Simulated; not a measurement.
# Relaxation around Ga on the Ca site in CaO

Ga on the Ca site in CaO, a crystal with space group Fm3̄m: neutral, in a supercell of 54 atoms whose total spin moment was set to 1 μB. The atoms were relaxed with r²SCAN.

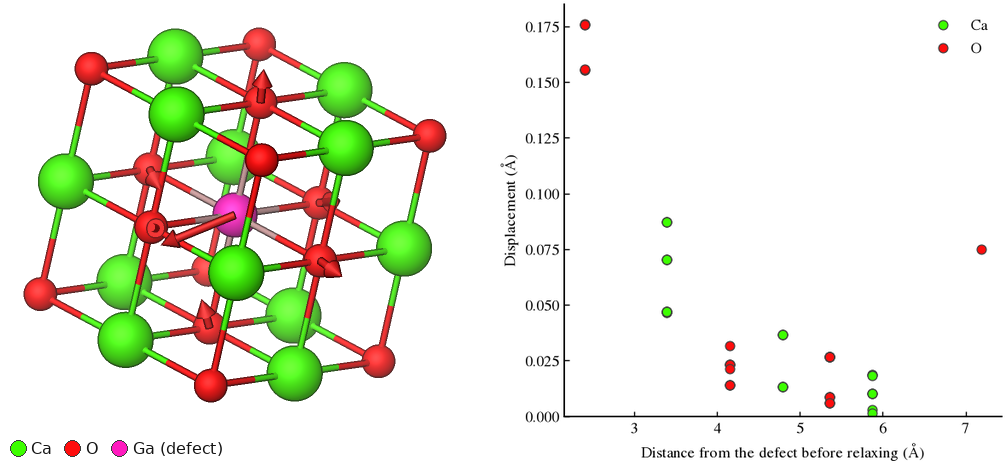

Left: the surroundings of the defect before relaxing, with arrows 4 times as long as the displacements. Right: how far each other atom moves.

The nearest neighbours of the Ga atom are six O. Some of them move toward it and others away: O from 2.40 Å to 2.04–2.82 Å. Ga itself leaves the site's centre by 0.40 Å. The largest displacement of another atom is 0.18 Å; beyond 5.1 Å, half the shortest distance between a defect and its periodic image, no atom moves by more than 0.08 Å.

Run time: 5.9 min on 4 threads of Arm Neoverse V1, shared host (relaxation of atoms, r2SCAN, spin-polarised, Ca26GaO27, 54 atoms, k-mesh 1×1×1, cutoff 500 eV).
